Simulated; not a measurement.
# ZnP2O6 (C2/c):Br_O, thermodynamic levels from a 72-atom cell

Charge states of Br_O in ZnP2O6 (C2/c), set against the band edges. Model: a cell of 72 host atoms with 1 O taken out and 1 Br put in.

Program: an electronic-structure code. Level of theory: place-levels on PBEsol runs: charge-transition levels and formation energies with image-charge correction and potential alignment at the atomic sites. Results are calculated unless marked as measured.

## Step 1: Set-up

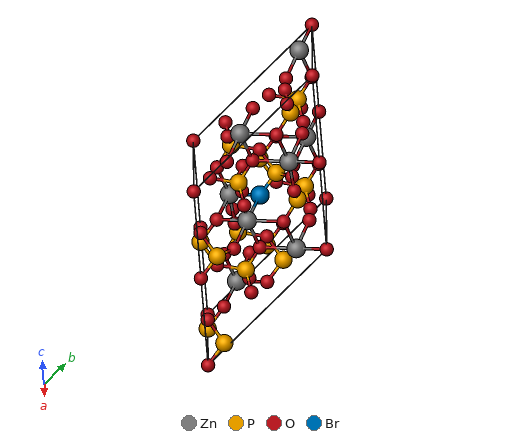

The starting structure, seen slightly off an axis (zinc grey, phosphorus orange, oxygen red, bromine blue). Bonds to atoms that aren't drawn are left out. Some periodic images of atoms are drawn too.

The cell holds 72 atoms: 8 Zn, 16 P, 47 O and 1 Br. Cell: a = 10.196 Å, b = 9.464 Å, c = 13.214 Å, α = 50.2°, β = 61.9°, γ = 84.4°. It derives from ZnP2O6 (space group C2/c). Nearest the centre at fractional (0.479, 0.676, 0.447): Br45 at 0.00 Å, P13 at 1.51 Å, Zn6 at 2.04 Å, Zn3 at 2.22 Å, O51 at 2.54 Å, O62 at 2.55 Å, O29 at 2.59 Å, O68 at 2.75 Å.

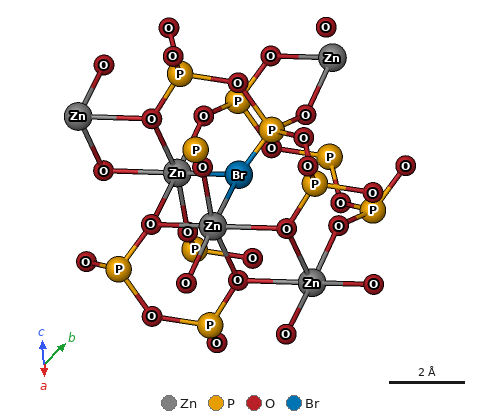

The atoms within 5 Å of the centre. Bonds to atoms that aren't drawn are left out.

Screening for the image-charge correction: ε∞ = (2.92, 3.00, 2.95), ε0 = principal values (6.01, 7.97, 7.97), from a response run on this crystal (DFPT, PBEsol) at that run's own cell.

The cell's shortest repeat is 9.5 Å.

## Step 2: Charge states

Levels follow from differences of total energies between charge states, each relaxed by itself.

Each atom starts 0.05 Å or so off its site in a random direction. Forces are taken at one point at (¼, ¼, ¼). The cell holds 1 electron fewer than the neutral one, with a uniform background that keeps it neutral on the whole.

The sampling was tested on the host first: at the k-points planned (1x1x1 shifted 0.25 0.25 0.25) its energy lies 0.001 eV an atom from the dense-mesh value, under the bound of 0.02 eV set for this test; that bounds the host's error, not the defect's.

One state's input; the others differ in charge, spin, start and seed, and in occupations where the table says so.

qp1.relax/input.yaml

```yaml
crystal:
  lattice:
    - [-1.57311879, 8.88955154, 4.73855647]
    - [8.20324943, 0.0, 4.7203215]
    - [9.77636822, 8.88955154, -0.01823498]
  atoms:
    - { symbol: Zn, position: [0.18413438, 0.06586562, 0.43413438] }
    - { symbol: Zn, position: [0.18413438, 0.06586562, 0.93413438] }
    - { symbol: Zn, position: [0.68413438, 0.56586562, 0.43413438] }
[... 2 atom lines left out ...]
    - { symbol: Zn, position: [0.31586562, 0.43413438, 0.56586562] }
    - { symbol: Zn, position: [0.81586562, 0.93413438, 0.06586562] }
[... 5 atom lines left out ...]
    - { symbol: P, position: [0.4399619, 0.81578982, 0.46996012] }
[... 4 atom lines left out ...]
    - { symbol: P, position: [0.28003988, 0.47571184, 0.8100381] }
    - { symbol: P, position: [0.78003988, 0.97571184, 0.3100381] }
[... 2 atom lines left out ...]
    - { symbol: P, position: [0.0600381, 0.68421018, 0.53003988] }
[... 5 atom lines left out ...]
    - { symbol: O, position: [0.64922367, 0.5433204, 0.60707653] }
    - { symbol: O, position: [0.35707653, 0.95037941, 0.39922367] }
[... 3 atom lines left out ...]
    - { symbol: O, position: [0.35077633, 0.4566796, 0.39292347] }
[... 4 atom lines left out ...]
    - { symbol: O, position: [0.14292347, 0.54962059, 0.60077633] }
    - { symbol: O, position: [0.64292347, 0.04962059, 0.10077633] }
[... 3 atom lines left out ...]
    - { symbol: O, position: [0.69737734, 0.64712822, 0.22947684] }
[... 1 atom line left out ...]
    - { symbol: O, position: [0.47947684, 0.6760176, 0.44737734] }
[... 5 atom lines left out ...]
    - { symbol: O, position: [0.59663666, 0.94198595, 0.40989306] }
[... 1 atom line left out ...]
    - { symbol: O, position: [0.15989306, 0.80148433, 0.34663666] }
[... 8 atom lines left out ...]
    - { symbol: O, position: [0.34010694, 0.69851567, 0.65336334] }
[... 5 atom lines left out ...]
    - { symbol: O, position: [0.52052316, 0.3239824, 0.55262266] }
[... 1 atom line left out ...]
    - { symbol: O, position: [0.30262266, 0.35287178, 0.77052316] }
    - { symbol: O, position: [0.80262266, 0.85287178, 0.27052316] }
    - { symbol: O, position: [0.80262266, 0.85287178, 0.77052316] }
  supercell: [1, 1, 1]
  defects: [{ substitution: { at: 44, symbol: Br } }]
total_charge: 1
basis:
  ecutwfc: 420
  xc_grid: 2
hamiltonian:
  xc: pbesol
kpoints:
  mp_grid: { grid: [1, 1, 1], shift: [0.25, 0.25, 0.25] }
scf:
  occupations: { method: fixed }
  max_iter: 60
output:
  forces: true
  charged_corrections:
    epsilon: [2.92, 3.0, 2.95]
    static_epsilon: [[6.07, 0.0, -0.33], [0.0, 7.97, 0.0], [-0.33, 0.0, 7.91]]
relax:
  f_tol: 0.02
  max_steps: 80
  random_displacement: { amplitude: 0.05, seed: 3718 }
checkpoint:
  write: "../qp1.relax.run"
  compress: false
  write_wavefunctions: true
  write_every: 100000
```

Started as:

```sh
> dft run input.yaml --threads 4 --pin off --max-ram 7536MiB --backend cpu --events-out ev --progress --plain --runs-dir out
```

The relaxed structure is kept and the sampling changed to a 2×2×2 shifted mesh.

The run of this state that the levels use, under PBEsol:

qp1.point/input.yaml

```yaml
crystal:
  checkpoint: "../qp1.relax.run"
  host: checkpoint
total_charge: 1
basis:
  ecutwfc: 420
  xc_grid: 2
hamiltonian:
  xc: pbesol
kpoints:
  mp_grid: { grid: [2, 2, 2], shift: [0.5, 0.5, 0.5] }
scf:
  occupations: { method: fermi_dirac, width: 0.01 }
  max_iter: 60
output:
  forces: true
  eigenvalues: true
  charged_corrections:
    epsilon: [2.92, 3.0, 2.95]
    static_epsilon: [[6.07, 0.0, -0.33], [0.0, 7.97, 0.0], [-0.33, 0.0, 7.91]]
    defect_position: [0.479477, 0.676018, 0.447377]
  eigenstates: { localisation: true }
  populations: true
  band_densities: [{ bands: [v1, v1] }, { bands: [c1, c1] }]
  write_density: true
  write_potential: true
  volumetric_format: npy
checkpoint:
  read: "../qp1.relax.run"
  write: "../qp1.point.run"
  compress: false
  write_wavefunctions: false
  write_every: 100000
```

Relaxations under PBEsol at one point at (¼, ¼, ¼); times on 4 threads of Arm Neoverse V1, shared host:

```csv
charge,moment (μB),occupations,outcome,steps,largest displacement against the far atoms (Å),time
0,1,fixed,converged,20,1.17,9 min
+1,0,fixed,converged,12,0.74,2.8 min
```

Single points under PBEsol at a 2×2×2 shifted mesh; times on 4 threads of Arm Neoverse V1, shared host:

```csv
charge,moment (μB),occupations,outcome,time
0,1,fermi-dirac,converged,3.8 min
+1,0,fermi-dirac,converged,98 s
```

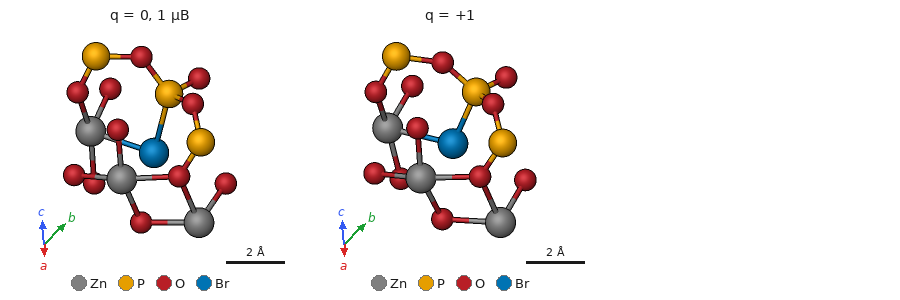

The structures near the centre after relaxation with PBEsol, by charge.

Distances (Å) from Br45 to the nearest atoms after relaxation with PBEsol:

```csv
charge,moment (μB),1.,2.,3.,4.,5.,6.
0,1,Zn 2.37,P 2.46,O 2.70,O 2.75,O 2.78,Zn 2.87
+1,0,P 2.15,Zn 2.47,O 2.72,Zn 2.76,O 2.81,O 2.82
```

## Step 3: Levels against the band edges, PBEsol

A charged cell interacts with its images and the background, and its potential has another zero than the host's. place-levels removes the first by a point-charge model, screened by the static dielectric constant since the ions have relaxed around the charge, and the second by comparing potentials at atoms far from the defect.

The host is a run of the defect-free crystal in the same cutoffs, grids and k-points, so that basis and sampling errors cancel in part in the differences. Its band edges come from a run of the primitive cell that searches the zone for them. The host is run in a cell of 36 atoms on a matching mesh. Chemical potentials are energies per atom of O (O2 molecule) and Br (solid Br2 (Cmce)), run with the same functional and cutoff.

levels.point.yaml

```yaml
host:
  run: host.point.run
  levels_from: { run: edges.point.run }
states: [q0_M1.point.run, qp1.point.run]
geometry_from:
  q0_M1.point.run: q0_M1.relax.run
  qp1.point.run: qp1.relax.run
  host.point.run: host.relax.run
chemical_potentials:
  O:
    energy: -558.282649
    dataset: "<sha256 of the dataset>"
  Br:
    energy: -2736.47272
    dataset: "<sha256 of the dataset>"
epsilon: [2.92, 3.0, 2.95]
static_epsilon:
  - [6.07, 0.0, -0.33]
  - [0.0, 7.97, 0.0]
  - [-0.33, 0.0, 7.91]
vertical:
  - { from: qp1.point.run, to: qp1.point_neutral.run }
```

Started as:

```sh
> dft place-levels levels.point.yaml -- --threads 4 --pin off --max-ram 7536MiB
```

Numbers of over 12 decimals in the logs are rounded to 6 here.

Log:

```text
[... repeated set-up lines and file paths are left out, and long positions are rounded to six places ...]
(+1/0) 3.675 eV above the valence edge, 1.149 eV under the conduction edge
formation energy of charge +1: +2.133 eV with the Fermi level at the valence edge
formation energy of charge 0: +5.808 eV with the Fermi level at the valence edge
vertical +1 to 0: no energy, since no alignment is typed
  the change from vertical[0].from (qp1.point.run) to vertical[0].to (qp1.point_neutral.run): by its potential at epsilon [2.92, 3, 2.95] it stands at 0.429 0.771 0.420, with an rms radius of about 3.6 Å (2.2 1.9 2.2 Å across the planes of the cell's [...]
  edges by pbesol of host.levels_from (edges.point.run), its mesh sampled to repeats of 29.96 Å (the valence edge +0.046 eV and the conduction edge -0.388 eV from those of the host's own run), gap 4.823 eV; the host is sampled to repeats of 20.39 Å
  the defect's cells are sampled to repeats of 20.39 Å, like sampling
  charge +1: -67216.2865 eV with its correction of +0.509 eV, at epsilon [[6.07, 0, -0.33], [0, 7.97, 0], [-0.33, 0, 7.91]], aligned at sites: +0.2072 eV, mean over 34 atomic sites at or beyond 4.73 Å from the defect at [0.4795, 0.6760, 0.4474], with [...]
  charge 0: +0.000 eV for its dipole among its images, +0.080 omitted
  of states[1] (qp1.point.run): it parts from the run at its places by a charge that spreads by about 1.9 Å along one vector (1.2 Å or more is wide), by its potential at epsilon [2.92, 3, 2.95], taken for that of held ions (one typed too small widens it), [...]
  of states[0] (q0_M1.point.run): the far atoms show a dipole or second moment of the defect's charge, for which the correction takes or leaves out 0.08 eV: further moments aren't read, and the relaxed atoms' own pattern can pass for one, so compare a larger [...]
  of vertical[0].from (qp1.point.run): its displacements don't fall off away from the defect: farther atoms stand 0.045 Å off the host's places. [...]
  of vertical[0].to (qp1.point_neutral.run): its displacements don't fall off away from the defect: farther atoms stand 0.045 Å off the host's places. [...]
```

It took 0.26 s on 4 threads of Arm Neoverse V1, shared host.

Under PBEsol the gap is 4.82 eV, (+1/0) 3.67 eV.

Levels between the charges placed, in eV above the valence top:

```csv
,gap (eV),(+1/0)
PBEsol,4.82,3.67
```

Corrections by state:

```csv
charge,moment (μB),image terms and alignment (eV),band filling (eV),ε used,"over the lowest of its charge, as the program ranks them, band filling apart (eV)"
+1,0.0,0.509,-,"principal values (6.01, 7.97, 7.97)",0.000
0,1.0,0.000,-,-,0.000
```

The charged structures listed were also run neutral, and place-levels reads from each pair, by the potential or the spins, how wide the charge is by which they differ; that can be the carrier of either run.

```csv
charge,rms radius (Å),spread where it is widest against the cell (Å),wide from (Å),reading
+1,3.6,1.90,1.20,wide
```

The neutral runs of these pairs need not share the spin of the lowest neutral state, and very wide values only mean spread over the cell.

From the program's caveats on the states, each cut to its opening words:

- charge +1: it parts from the run at its places by a charge that spreads by about 1.9 Å along one vector (1.2 Å or more is wide), by its potential at epsilon [2.92, 3, [...]
- charge +1: its displacements don't fall off away from the defect: farther atoms stand 0.045 Å off the host's places
- charge 0 (1 μB): the far atoms show a dipole or second moment of the defect's charge, for which the correction takes or leaves out 0.08 eV: further moments aren't read, and the [...]
- charge 0 (1 μB): its displacements don't fall off away from the defect: farther atoms stand 0.08 Å off the host's places

Chemical potentials of the elements' reference phases, run alike. Formation energy by charge state (elemental references; gap 4.82 eV):

```csv
charge,at valence top (eV),at conduction bottom (eV),correction included (eV)
+1,2.13,6.96,0.51
0,5.81,5.81,0.00
```

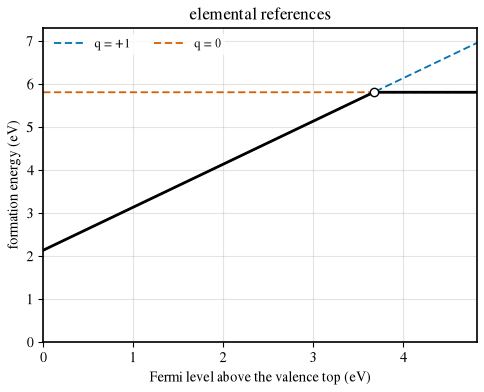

Formation energy against Fermi level; the thick line follows the lowest charge state and circles mark the transition levels.

Charge transition levels, in eV, zero at the valence-band top of the host:

```csv
,conduction bottom,valence top
Br_O,4.82,0.00
```

```csv
,level,energy (eV)
Br_O,(+1/0),3.67
```

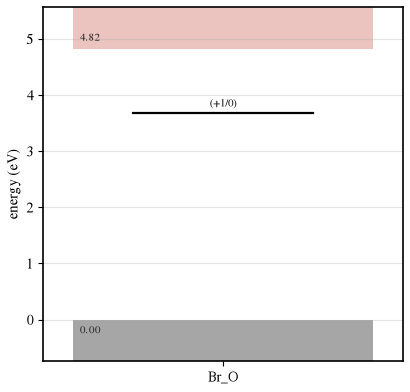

Charge transition levels. Shaded: valence and conduction bands.

## Step 4: The same at the relaxations' own k-points

The relaxations' own energies give the levels at their sampling, for comparison.

levels.relax_mesh.yaml

```yaml
host:
  run: host.relax.run
  levels_from: { run: edges.relax.run }
states: [q0_M1.relax.run, qp1.relax.run]
chemical_potentials:
  O:
    energy: -558.282649
    dataset: "<sha256 of the dataset>"
  Br:
    energy: -2736.47272
    dataset: "<sha256 of the dataset>"
```

Started as:

```sh
> dft place-levels levels.relax_mesh.yaml -- --threads 4 --pin off --max-ram 7536MiB
```

Log:

```text
(+1/0) 3.674 eV above the valence edge, 1.149 eV under the conduction edge
formation energy of charge +1: +2.128 eV with the Fermi level at the valence edge
formation energy of charge 0: +5.802 eV with the Fermi level at the valence edge
  edges by pbesol of host.levels_from (edges.relax.run), its mesh sampled to repeats of 29.96 Å (the valence edge +0.045 eV and the conduction edge -0.389 eV from those of the host's own run), gap 4.823 eV; the host is sampled to repeats of 10.20 Å
[... the lines on each state left out ...]
```

Wall time 0.12 s (4 threads).

Levels between neighbouring charges, in eV above the valence top:

```csv
,gap (eV),(+1/0)
"one point at (¼, ¼, ¼)",4.82,3.67
a 2×2×2 shifted mesh,4.82,3.67
```

Going from one point at (¼, ¼, ¼) to a 2×2×2 shifted mesh moves the levels that carry no band-filling term by up to 0.00 eV and formation energies against the elements by up to 0.01 eV.

## Step 5: place-levels, LDA

LDA on the same structure is run to see how far the result rests on the functional, though not on the errors that semilocal functionals share; the sampling changes too, to one point at (¼, ¼, ¼), so differences hold both changes.

qp1.lda/input.yaml

```yaml
crystal:
  checkpoint: "../qp1.relax.run"
  host: checkpoint
total_charge: 1
basis:
  ecutwfc: 420
  xc_grid: 2
hamiltonian:
  xc: lda
kpoints:
  mp_grid: { grid: [1, 1, 1], shift: [0.25, 0.25, 0.25] }
scf:
  occupations: { method: fermi_dirac, width: 0.01 }
  max_iter: 60
output:
  forces: true
  eigenvalues: true
  charged_corrections:
    epsilon: [2.92, 3.0, 2.95]
    static_epsilon: [[6.07, 0.0, -0.33], [0.0, 7.97, 0.0], [-0.33, 0.0, 7.91]]
    defect_position: [0.479477, 0.676018, 0.447377]
checkpoint:
  write: "../qp1.lda.run"
  compress: false
  write_wavefunctions: false
  write_every: 100000
```

It took 24 s on 4 threads; peak memory 1.5 GiB; 91 s of CPU time.

levels.lda.yaml

```yaml
host:
  run: host.lda.run
  levels_from: { run: edges.lda.run }
states: [q0_M1.lda.run, qp1.lda.run]
geometry_from:
  q0_M1.lda.run: q0_M1.relax.run
  qp1.lda.run: qp1.relax.run
  host.lda.run: host.relax.run
chemical_potentials:
  O:
    energy: -552.351713
    dataset: "<sha256 of the dataset>"
  Br:
    energy: -2693.842563
    dataset: "<sha256 of the dataset>"
```

Started as:

```sh
> dft place-levels levels.lda.yaml -- --threads 4 --pin off --max-ram 7536MiB
```

Log:

```text
(+1/0) 3.783 eV above the valence edge, 1.008 eV under the conduction edge
formation energy of charge +1: +2.105 eV with the Fermi level at the valence edge
formation energy of charge 0: +5.888 eV with the Fermi level at the valence edge
  edges by lda of host.levels_from (edges.lda.run), its mesh sampled to repeats of 29.96 Å (the valence edge +0.047 eV and the conduction edge -0.385 eV from those of the host's own run), gap 4.791 eV; the host is sampled to repeats of 10.20 Å
[... the lines on each state left out ...]
```

It took 0.19 s on 4 threads.

Under LDA the gap is 4.79 eV, (+1/0) 3.78 eV.

## Step 6: Side by side

Levels between neighbouring charges, in eV above each run's own valence top:

```csv
,gap (eV),(+1/0),CPU time a state at this stage (restarts are quicker than cold starts)
"PBEsol, 2×2×2 shifted mesh",4.82,3.67,11 min
"LDA on PBEsol structures, (¼, ¼, ¼)",4.79,3.78,2.7 min
```

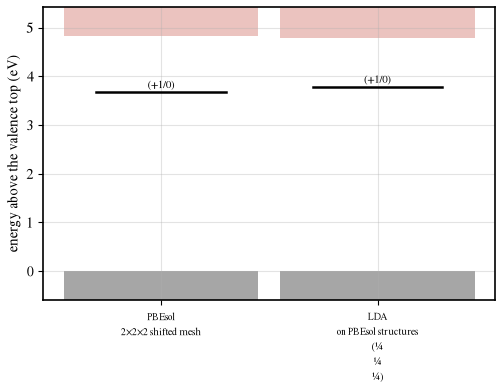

Levels between stable charges at each rung, each against its own band edges (shaded).

## Step 7: What came out

* gap of the host: 4.82 eV (PBEsol)
* level (plus 1/0): 3.67 eV above the valence top
* lowest of the charges placed, just above the valence top (0.02 eV): +1
* lowest of the charges placed, just below the conduction bottom (0.02 eV): 0
* lowest formation energy at mid-gap of the charges run, elemental references: 4.54 eV

In words: Of the charges placed (0 and +1), the lowest changes at 3.67 eV (+1/0) above the valence top, in a gap of 4.82 eV. Charges above +1 and below 0 were not placed, so these runs say nothing of levels that involve them. States placed: +1 at 0 μB; 0 at 1 μB. Other spin states or structures, where not listed, weren't placed. At charge 0 the atom put in ends up to 1.2 Å from its starting place, so the name tells the start alone and the levels can join different sites. Br is taken at its element; compounds, which aren't counted here, bound the chemical potentials and would shift these formation energies. Going from one point at (¼, ¼, ¼) to a 2×2×2 shifted mesh moves the levels that carry no band-filling term by up to 0.00 eV and formation energies against the elements by up to 0.01 eV. Keep in mind: PBEsol makes the gap too small and tends to spread out bound carriers; where a gas molecule sets a chemical potential or the host's formation energy, its binding is uncorrected.

[Logs are printed without paths, hosts, clocks, repeated set-up lines and the standing remarks that a program may print on its own settings, such as how far it seeks lower states.]

[Hosts, paths, dates, database ids (printed as entryN), source tags and the programs' standing remarks are cut or masked in the printed files.]

[Where a table of states has a column of steps, it counts the stored structures, which are thinned; the runs took as many ionic steps or more.]

[A defect's name tells the site on which it was built; relaxed atoms can leave that site.]

[For some hosts the program warned that the k-mesh of the response run may be too coarse for force constants and the static dielectric constant; such warnings are not shown here.]
